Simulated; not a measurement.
# C_i (6-fold void) in C (Fd-3m), charge 0, part 2 of 2

How does the lattice of C (Fd-3m) respond to C_i (6-fold void) at charge 0, and which states lie at the filling edge? The model is a cell of 54 host atoms with 1 C put in.

Plane-wave PAW DFT, PBEsol; relaxation and single points of a defect supercell.

So far. Step 2 (Relaxing the atoms, PBEsol): Among the bonds that opened: C40–C39 1.54 to 2.17 Å; C40–C45 1.54 to 2.17 Å.

### Step 3. Levels and charges at this geometry

Level of this step: plane-wave PAW DFT, PBEsol; single point of a neutral defect supercell on the structure relaxed with PBEsol; PAW set soft_1.

This run also reports how far each state near the gap is spread.

Contents of q0.point/input.yaml:

```yaml
crystal:
  checkpoint: "../q0.relax.run"
  host: checkpoint
basis:
  ecutwfc: 420
  xc_grid: 2
hamiltonian:
  xc: pbesol
  pseudopotentials: { kind: paw, paw: { folder: soft_1 }, xc_functional: pbe }
kpoints:
  mp_grid: { grid: [2, 2, 2], shift: [0.5, 0.5, 0.5] }
scf:
  occupations: { method: fixed }
  max_iter: 60
output:
  forces: true
  eigenvalues: true
  charged_corrections:
    epsilon: 5.87
    static_epsilon: 5.87
    defect_position: [0.708333, 0.208333, 0.208333]
  eigenstates: { localisation: true }
  populations: true
  band_densities: [{ bands: [v1, v1] }, { bands: [c1, c1] }]
  write_density: true
  write_potential: true
  volumetric_format: npy
  elf: true
checkpoint:
  read: "../q0.relax.run"
  write: "../q0.point.run"
  compress: false
  write_wavefunctions: false
  write_every: 100000
```

On the command line:

```bash
$ dft run input.yaml --threads 4 --pin off --max-ram 15073MiB --backend cpu --events-out ev --progress --plain --runs-dir out
```

Numbers of over 12 decimals in the logs are rounded to 6 here.

The log of the run:

```text
[...]
crystal.checkpoint: the structure is that of <dir>, a `relax` run, at its step 15: its result, under pbesol at a charge of 0 e; 55 atoms read, 0 with a starting moment; crystal.structure_sha256 for this input is
[...]
Crystal: 55 atoms, lattice volume = 302.948 Å³
Basis set: ecut = 420 eV, 5961 PW (Γ), exchange–correlation on 108×108×108 points (8 copies of the dense FFT grid, shifted against one another)
Bands: 165, of which v1, the nominal top of the filled ones, is band 110 counted from 1 (109 counted from 0)
Symmetry: 1 space group operations
[...]
k-points: 4 of 8 (time reversal used)
[...]
SCF iter   1: F=—  HF=-13554.340408 eV  |F-HF|=—  |Δ(HF+E_count)|=         —  Δρ=2.01e-6  dr2=6.16e-9  ethr=8.86e-12  ⟨swp⟩=3.0  Hψ=1548  notcnv=0
[...]
SCF iter   2: F=-13554.340408 eV  HF=-13554.340408 eV  |F-HF|=2.11e-10  |Δ(HF+E_count)|=  5.44e-10  Δρ=1.06e-6  dr2=1.67e-9  ethr=2.80e-12  ⟨swp⟩=7.0  Hψ=2714  notcnv=0
SCF 1 converged in 2 iterations: F = -13554.340408 eV  dr2 = 1.67e-9
[...]
SCF converged after 2 iterations
Free energy (F): -13554.340408 eV
[...]
Internal energy: -13554.340408 eV  (E = F + TS)
E sigma→0 (E₀):  -13554.340408 eV
Fermi energy:    16.040527 eV
[...]
--- Forces (eV/Å), atoms counted from 1 ---
  atom   1  C      0.00109084    -0.00126503     0.00046082
  atom   2  C      0.00062496     0.00144408     0.00065765
  [... 4 atoms left out ...]
  atom   7  C     -0.00147130     0.00071802     0.00057736
  [... 30 atoms left out ...]
  atom  38  C      0.00050211     0.00082771    -0.00237509
  atom  39  C     -0.00360928     0.00058111     0.00427509
  atom  40  C     -0.01035098     0.00187562     0.00388172
  [... 2 atoms left out ...]
  atom  43  C     -0.00172055    -0.00071598    -0.00065005
  atom  44  C     -0.00151324    -0.00037038     0.00295936
  atom  45  C      0.00188166     0.00179243     0.00150024
  [... 9 atoms left out ...]
  atom  55  C      0.00866643    -0.00170616    -0.00422402
  max |Σ_I F_I| component: 7.02e-5 eV/Å
--- Band table (eV) ---
[...]
[... further k-points left out ...]
--- Löwdin populations: 55 sites ---
  site symbol       q [e]
     0      C      3.9896
     1      C      3.9969
  [... 4 atoms left out ...]
     6      C      3.9885
  [... 30 atoms left out ...]
    37      C      3.9737
    38      C      3.9687
    39      C      4.0181
  [... 2 atoms left out ...]
    42      C      3.9956
    43      C      3.9675
    44      C      3.9671
  [... 9 atoms left out ...]
    54      C      4.0161
  spilling = 0.003600 (of n_electrons = 220.000000)
--- Band densities, each state counted as filled ---
  window                                       electrons  max residual (eV)  cut levels
  bands: [v1, v1]                               2.000000             3.5e-9           0
  bands: [c1, c1]                               2.000000             2.2e-4           0
```

The job ended after 6.2 s (4 threads of Intel Xeon Platinum 8375C at 2.90GHz (Ice Lake), shared host; peak memory 1.2 GiB; 22 s of CPU time).

States next to the filling edge at the first k-point, on the run's own zero (eigenstates.tsv). The participation number counts the atoms that a state is spread over, of 55; bands count from 0.

```csv
spin,band,energy (eV),occupation,participation,largest share on,share
both,104,11.938,2.00,46.6,C45,0.05
both,105,12.105,2.00,38.5,C40,0.07
both,106,12.441,2.00,52.1,C40,0.03
both,107,13.190,2.00,52.7,C34,0.02
both,108,13.426,2.00,54.2,C42,0.02
both,109,15.523,2.00,6.7,C55,0.27
both,110,16.004,0.00,7.3,C40,0.26
both,111,18.006,0.00,53.6,C39,0.03
both,112,18.185,0.00,53.0,C3,0.03
both,113,18.431,0.00,50.0,C37,0.03
both,114,18.517,0.00,49.2,C25,0.04
```

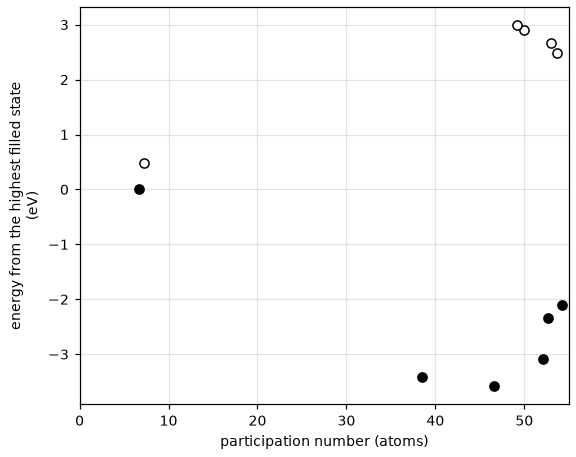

States next to the filling edge at the first k-point: energy against spread. Filled marks are occupied, open marks empty.

Valence electrons by atom (Löwdin), nearest atoms first, with the excess over far atoms of the same element, which can also hold differences between inequivalent host sites (the log counts sites from 0):

```csv
atom,distance from the centre (Å),electrons,excess
C55,0.91,4.016,0.031
C39,1.44,3.969,-0.016
C45,1.50,3.967,-0.018
C44,1.53,3.967,-0.018
C38,1.55,3.974,-0.011
C43,1.56,3.996,0.011
C40,2.04,4.018,0.033
C7,2.28,3.989,0.004
```

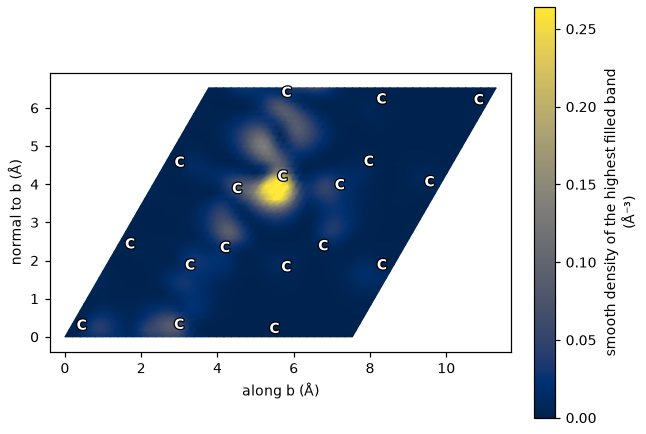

Smooth density of the highest filled band in the bc plane at fractional x = 0.708, through the centre, with atoms of C within 0.45 Å of it.

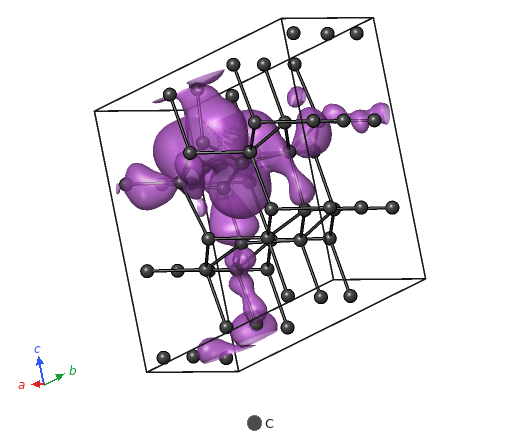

Surface of smooth density of the highest filled band = 0.022 Å⁻³, which holds about 70 % of the integral of its size. Bonds to atoms that aren't drawn are left out.

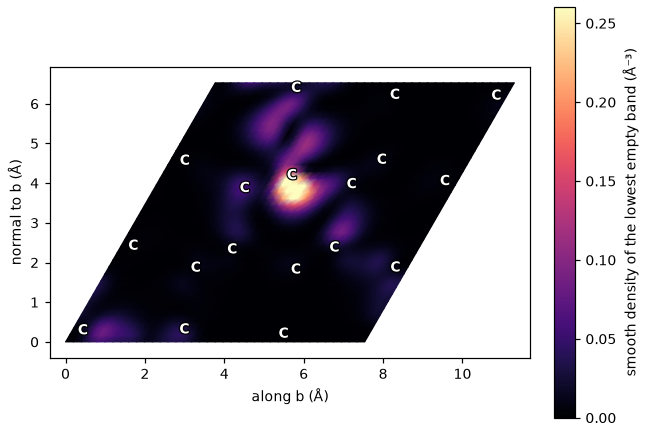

Smooth density of the lowest empty band in the bc plane at fractional x = 0.708, through the centre, with atoms of C within 0.45 Å of it.

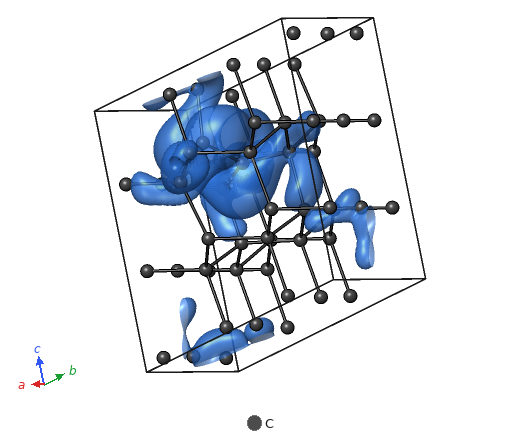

Surface of smooth density of the lowest empty band = 0.022 Å⁻³, which holds about 70 % of the integral of its size. Bonds to atoms that aren't drawn are left out.

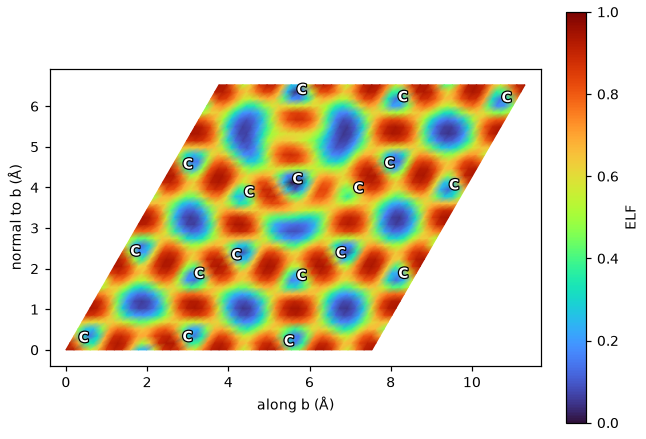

ELF in the bc plane at fractional x = 0.708, through the centre, with atoms of C within 0.45 Å of it. It is the smooth field of the valence electrons, not physical close to the nuclei.

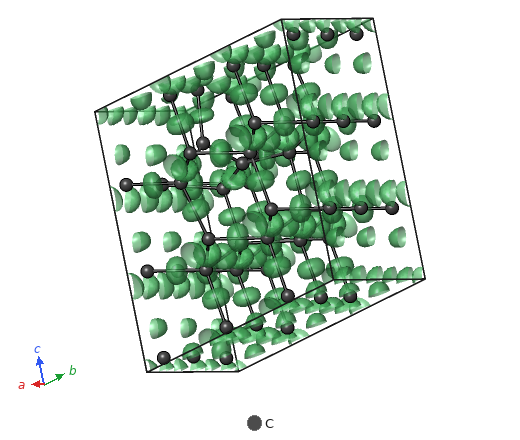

Surface of ELF = 0.85. Bonds to atoms that aren't drawn are left out.

### Step 4. A series in cutoff

Contents of q0.s0/input.yaml:

```yaml
crystal:
  checkpoint: "../q0.relax.run"
  host: checkpoint
basis:
  ecutwfc: 250
  xc_grid: 2
hamiltonian:
  xc: pbesol
  pseudopotentials: { kind: paw, paw: { folder: soft_1 }, xc_functional: pbe }
kpoints:
  mp_grid: { grid: [2, 2, 2], shift: [0.5, 0.5, 0.5] }
scf:
  occupations: { method: fixed }
  max_iter: 60
output:
  forces: true
  eigenvalues: true
  charged_corrections:
    epsilon: 5.87
    static_epsilon: 5.87
    defect_position: [0.708333, 0.208333, 0.208333]
checkpoint:
  write: "../q0.s0.run"
  compress: false
  write_wavefunctions: false
  write_every: 100000
```

Single points on the same structure, on Intel Xeon Platinum 8375C at 2.90GHz (Ice Lake), shared host:

```csv
setting,threads,energy less the last (eV),largest force (eV/Å),SCF cycles,time,peak memory (GiB)
250,4,21.4987,0.275,9,3.6 s,0.78
300,4,4.8761,0.149,9,4.3 s,0.89
460,4,0.0442,0.010,9,7.2 s,1.3
600,4,0.0161,0.010,9,16 s,1.8
700,4,0.0029,0.010,9,14 s,2.2
800,4,0.0000,0.010,10,15 s,2.6
```

From the caveats of place-levels on the PBEsol run of this state at a 2×2×2 shifted mesh, each cut to its opening words:

- charge 0: filled levels lie above empty ones at the fixed electron count

### Step 5. Outcome

```json
{"charge": "0", "total moment": "none, the run has no spin polarisation", "energy over the lowest state of this charge, uncorrected": "0.19 eV", "energy gained in the first finished relaxation of this state as set up": "11.05 eV, from the start as set up", "largest displacement from the places given at the start": "0.91 Å", "neighbours of C55": "C 1.28, C 1.39, C 1.39, C 2.15, C 2.16, C 2.17, C 2.17, C 2.20, C 2.20 Å", "states at the filling edge": "highest filled above lowest empty"}
```

At charge 0 the cell relaxes by 11.05 eV from its start (a figure that depends in part on that start) in its first finished relaxation; after the last one (PBEsol) atoms stand up to 0.91 Å from the places given at the start. place-levels (PBEsol) holds charge 0 at 2 μB (lowest) and 0 μB (0.19 eV over the lowest), and puts (+1/0) at 1.16 eV and (0/−1) at 3.40 eV above the valence top, with a gap of 4.03 eV. Another run of this charge, with another spin or start, lies 0.19 eV lower under PBEsol at a 2×2×2 shifted mesh, a margin that sampling or further relaxation can turn. The energy fell by 11.047 eV from the randomly displaced start; against the sites as typed, C55 ends farthest off, by 0.91 Å, once the mean shift is taken out. C55 ends 0.91 Å from where it was put, so the defect's name tells the start alone. Under PBEsol at a 2×2×2 shifted mesh, the highest filled level lies above the lowest empty one, over k-points or spin channels, which fixed occupations don't describe. Limits: the images are only 7.5 Å apart; PBEsol makes the gap too small and tends to spread out bound carriers.

[Logs are printed without paths, hosts, clocks, repeated set-up lines and the standing remarks that a program may print on its own settings, such as how far it seeks lower states.]

[Hosts, paths, dates, database ids (printed as entryN), source tags and the programs' standing remarks are cut or masked in the printed files.]

[A defect's name tells the site on which it was built; relaxed atoms can leave that site.]

[For some hosts the program warned that the k-mesh of the response run may be too coarse for force constants and the static dielectric constant; such warnings are not shown here.]
